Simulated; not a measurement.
SiO2

Input

```
crystal:
  lattice:
    - [4.1551517022, 0.0, 0.0]
    - [0.0, 4.4460123214, 0.0]
    - [0.0, 0.0, 2.6613102772]
  atoms:
    - { symbol: Si, position: [0.5, 0.5, 0.5] }
    - { symbol: Si, position: [0.0, 0.0, 0.0] }
    - { symbol: O, position: [0.7233211713, 0.6655294275, 0.0] }
    - { symbol: O, position: [0.2233211713, 0.8344705725, 0.5] }
    - { symbol: O, position: [0.2766788287, 0.3344705725, 0.0] }
    - { symbol: O, position: [0.7766788287, 0.1655294275, 0.5] }
basis:
  ecutwfc: 520.0
kpoints:
  mp_grid: { grid: [6, 6, 8] }
hamiltonian:
  xc: lda
  pseudopotentials: { kind: paw, paw: { folder: soft_1 } }
scf:
  occupations: { method: gaussian, width: 0.05 }
output:
  forces: true
  stress: true
  eigenvalues: true
  write_density: true
  write_potential: true
  elf: true
  volumetric_format: npy
```

Launched as:

```sh
dft run input.yaml --threads 2 --pin off --max-ram 4096MiB --backend cpu --events-out ev --progress --plain --runs-dir out
```

Below, planes, directions and counts refer to the conventional cell (a = 4.16 Å, b = 4.45 Å, c = 2.66 Å, α = 90.00°, β = 90.00°, γ = 90.00°).

Space group Pnnm; a point of a scan over the structure, not its minimum; a structure from a database of computed crystals, not necessarily the ambient phase; changed on purpose from its base cell (mode 4 frozen in at +0.170 Å, normal strain along y +0.0700); not relaxed (largest force 0.8 eV/Å); computed pressure about −20 GPa in this cell; PAW files of the earlier set (soft_1).

Level of theory: DFT LDA, scalar-relativistic, plane waves, PAW.

Core electrons are frozen (PAW), and the valence fields are smoothed inside the atomic spheres.

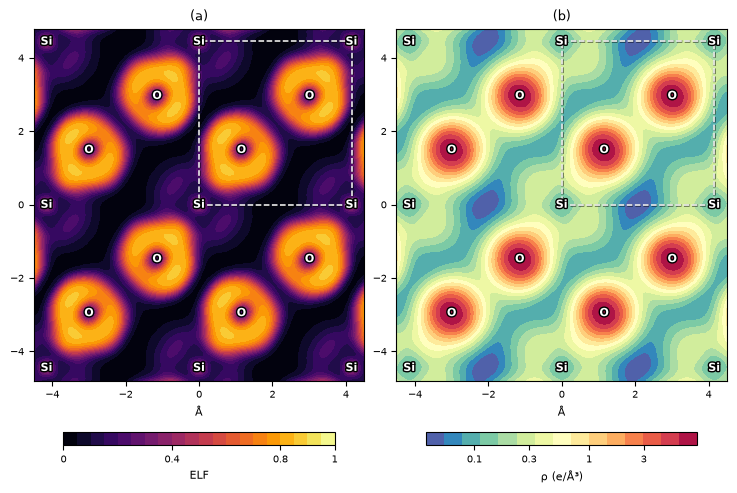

Figure 1. (a) electron localisation function; (b) valence charge density (pseudo) on the (001) plane of the conventional cell.

### Interpret the plot.

- The plane passes through Si and O nuclei.
- Si–O (1.88 Å): the density is about 0.72 e/Å³ at the midpoint; the ELF peaks at about 0.85 between the atoms.
- Between the atoms the lowest density in this plane is 0.04 e/Å³.
- The ELF also peaks beside O, away from the bonds: lone-pair regions.

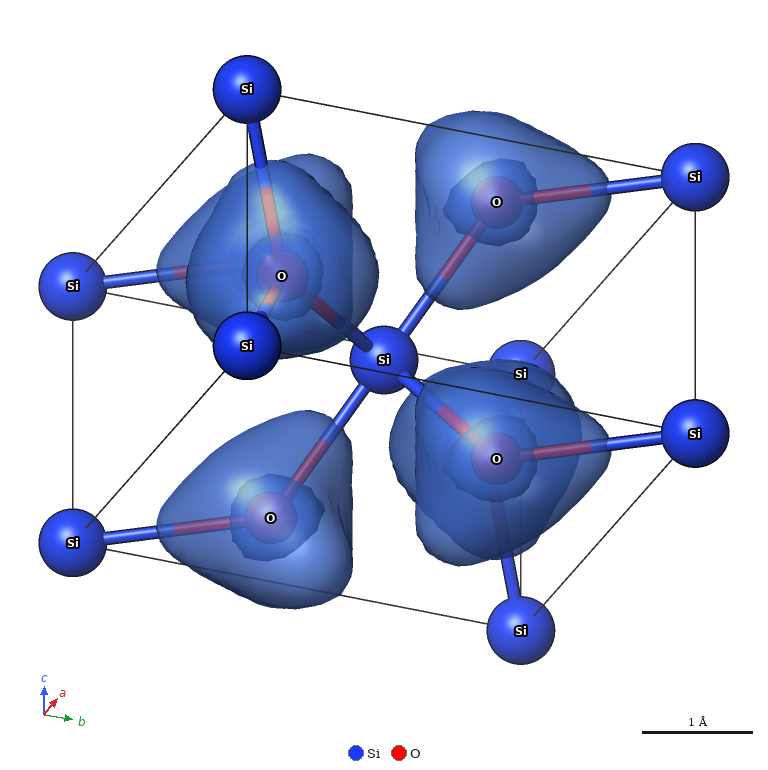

Figure 2. Isosurface of the electron localisation function at 0.7 (blue), seen at an oblique angle. Core shells and regions of very low density are left out. Sticks mark near contacts.

### What do the ELF domains correspond to?

The surface consists of four regions on O in which the atom's valence shell and bonds are merged, counted in one cell of 6 atoms. Any copies at cell faces, edges or corners count once.


Si–O (1.78 Å): the ELF peaks at about 0.85 between the atoms.

### Does the calculation give a band gap?

It is gapped, with a Kohn–Sham gap of 5.1 eV on the k-point mesh, an upper bound to the gap of this method.

Timing: the LDA single point behind this (6 atoms in its input) took 8.3 s of wall time on 2 threads of Arm Neoverse N1, with a peak memory of 0.36 GiB. The host was shared, and the program was a development build.
